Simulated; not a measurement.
**Single-point calculation, with input and output: C$_{2}$H$_{6}$O$_{2}$**

C$_{2}$H$_{6}$O$_{2}$, SMILES CO.C=O, computed with RKS B3LYP-D4/def2-TZVPPD.

The geometry is a complex of two molecules. The geometry comes from this level: PBE0-D4/def2-TZVP.

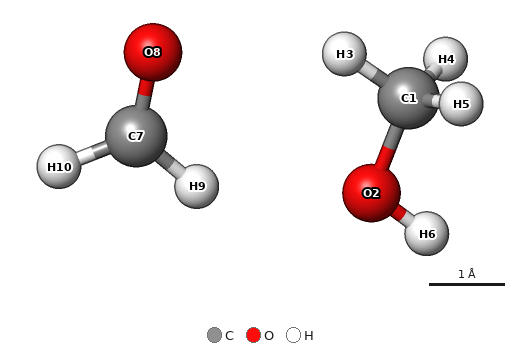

The structure as given in the input (ball-and-stick view, seen at a tilt; atoms are numbered from 1 in the order of the input). Bond lengths as drawn: C–H 1.09 to 1.11 Å, C–O 1.20 to 1.42 Å and H–O 0.96 Å.

### Summary

- outcome: converged
- total energy: −6268.0120 eV
- mean-field energy: −6267.8509 eV
- dispersion energy: −0.1611 eV
- SCF solution under orbital rotations: stable
- hardware: 4 threads of Arm Neoverse V2, 23 GiB of memory available, shared host
- wall time: 1.6 s (CPU time 6.1 s)
- peak memory: 0.48 GiB

### The input
```yaml
crystal:
  periodic: [false, false, false]
  atoms:
    - {symbol: C, position_ang: [0.505398, -0.067089, -1.412330]}
    - {symbol: O, position_ang: [-0.859985, 0.009057, -1.048162]}
    - {symbol: H, position_ang: [1.081564, -0.063563, -0.487335]}
    - {symbol: H, position_ang: [0.816431, 0.791153, -2.019477]}
    - {symbol: H, position_ang: [0.732889, -0.988864, -1.960559]}
    - {symbol: H, position_ang: [-1.391112, 0.009441, -1.846764]}
    - {symbol: C, position_ang: [-0.231870, 0.077909, 2.192014]}
    - {symbol: O, position_ang: [0.961300, 0.019751, 2.084496]}
    - {symbol: H, position_ang: [-0.897134, 0.082935, 1.309831]}
    - {symbol: H, position_ang: [-0.717380, 0.129269, 3.188387]}
basis:
  gaussian: {orbitals: "def2-TZVPPD.json"}
hamiltonian: {xc: {name: B3LYP}, dispersion: d4}
```

Command:
```bash
dft run in.yaml --threads 4 --pin off --events-out ev --progress --plain --max-ram 9574MiB
```

### Output
```
Functional definition: B3LYP
  name "B3LYP"
  cite "Stephens, Devlin, Chabalowski & Frisch, J. Phys. Chem. 98, 11623 (1994) doi:10.1021/j100096a001"
  cite "Becke, Phys. Rev. A 38, 3098 (1988) doi:10.1103/PhysRevA.38.3098"
  cite "Lee, Yang & Parr, Phys. Rev. B 37, 785 (1988) doi:10.1103/PhysRevB.37.785"
  cite "Vosko, Wilk & Nusair, Can. J. Phys. 58, 1200 (1980) doi:10.1139/p80-159"
  parameter a0 = 0.2
  parameter ax = 0.72
  parameter ac = 0.81
  exchange = (1 - a0 - ax)*slater_x + ax*b88_x + a0*exact_x
  correlation = (1 - ac)*vwn_rpa_c + ac*lyp_c
1070 factors; their error is unknown
mean field evaluation 1: about -6259.3306 eV, gradient 6.8e1 eV
mean field evaluation 2: about -6244.5849 eV, gradient 1.1e2 eV
mean field evaluation 4: about -6267.7780 eV, gradient 6.7e0 eV
mean field evaluation 8: about -6267.8624 eV, gradient 1.5e-1 eV
mean field evaluation 16: about -6267.8506 eV, gradient 7.9e-5 eV
mean field -6267.85061799 eV, -230.3392617095 hartree, gradient 7.9e-5 eV, S^2 0.000000; 0 other end points of the search recorded, 0 dependent functions left out
reference -6267.85091851 eV, -230.3392727532 hartree; 17, 17 occupied and 239, 239 virtual orbitals, 1070 factors
Total energy: -6268.01197791 eV, -230.3451915770 hartree
```
